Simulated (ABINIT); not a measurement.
# The band structure of NaI

NaI in the cubic space group Fm3̄m, with a = 6.473 Å. The bands below were taken from a PBE calculation by ABINIT (a plane-wave cutoff of 1034 eV). Dots are the computed points. Zero is the top of the valence band.

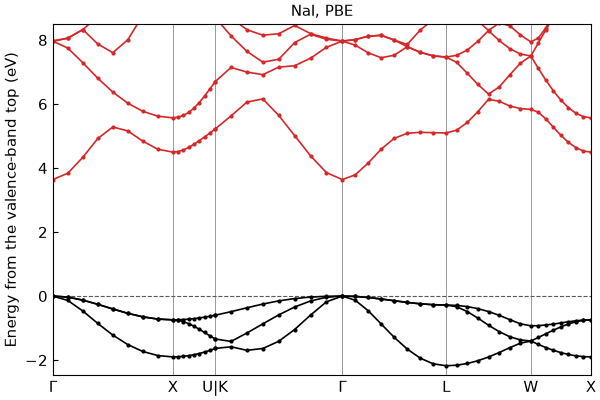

Both band edges lie at Γ on this path. The gap is 3.64 eV and direct on this path, to within 0.01 eV. The uppermost set of filled bands, three in number, spans 2.2 eV on these lines. Gaps from PBE tend to fall short of measured ones, often by a third or more. The run leaves out spin–orbit coupling, which for I splits and shifts bands noticeably.

| point | highest filled (eV) | lowest empty (eV) | difference (eV) |
| --- | --- | --- | --- |
| Γ | 0.00 | 3.64 | 3.64 |
| X | −0.74 | 4.50 | 5.24 |
| U | −0.60 | 5.22 | 5.82 |
| K | −0.60 | 5.22 | 5.82 |
| L | −0.28 | 5.10 | 5.38 |
| W | −0.93 | 5.83 | 6.76 |

Wall times in the study that this comes from, which may hold more runs than are used here (ABINIT, PBE, NaI, 2 atoms, cutoff 38 Ha), all on 4 MPI ranks of Intel Xeon Platinum 8375C at 2.90GHz (Ice Lake), shared host:

| run | k-mesh | wall time |
| --- | --- | --- |
| SCF | 6×6×6 | 9.8 s |
| bands | – | 12 s |

Each time is that of one step. Some steps read the files of earlier runs, which need not all be listed here.
